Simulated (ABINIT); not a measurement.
# Band structure of MgS

Niningerite (MgS), cubic, space group Fm3̄m (No. 225), with a = 5.203 Å. These bands were computed with LDA in ABINIT (a plane-wave cutoff of 1034 eV). Dots are the computed points. Zero is the top of the valence band.

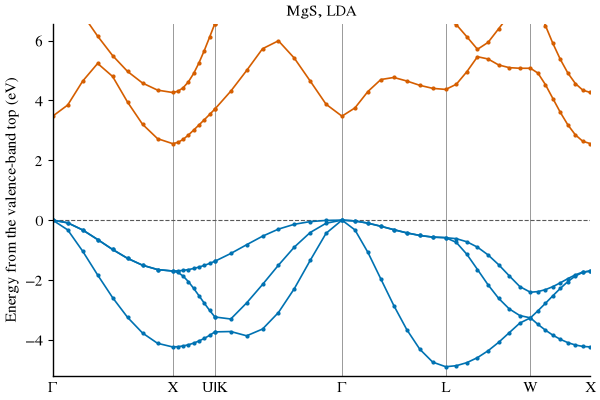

## Exercises

1. Where on the path does the valence band peak?
2. Where is the bottom of the conduction band?
3. Is the gap on this path direct, and how large is it?

## Answers

1. At Γ.
2. At X.
3. Indirect, 2.56 eV; the smallest vertical gap is 3.48 eV.

LDA as a rule gives too small a gap, so the measured one is probably larger.

Measured cost of this study's runs, whether or not they are used above (ABINIT, LDA, MgS, 2 atoms, cutoff 38 Ha), all on 1 thread of Arm Neoverse V2, shared host:

| run | k-mesh | wall time |
| --- | --- | --- |
| SCF | 6×6×6 | 12 s |
| bands | – | 19 s |

Each time is that of one step. Some steps read the files of earlier runs, which need not all be listed here.
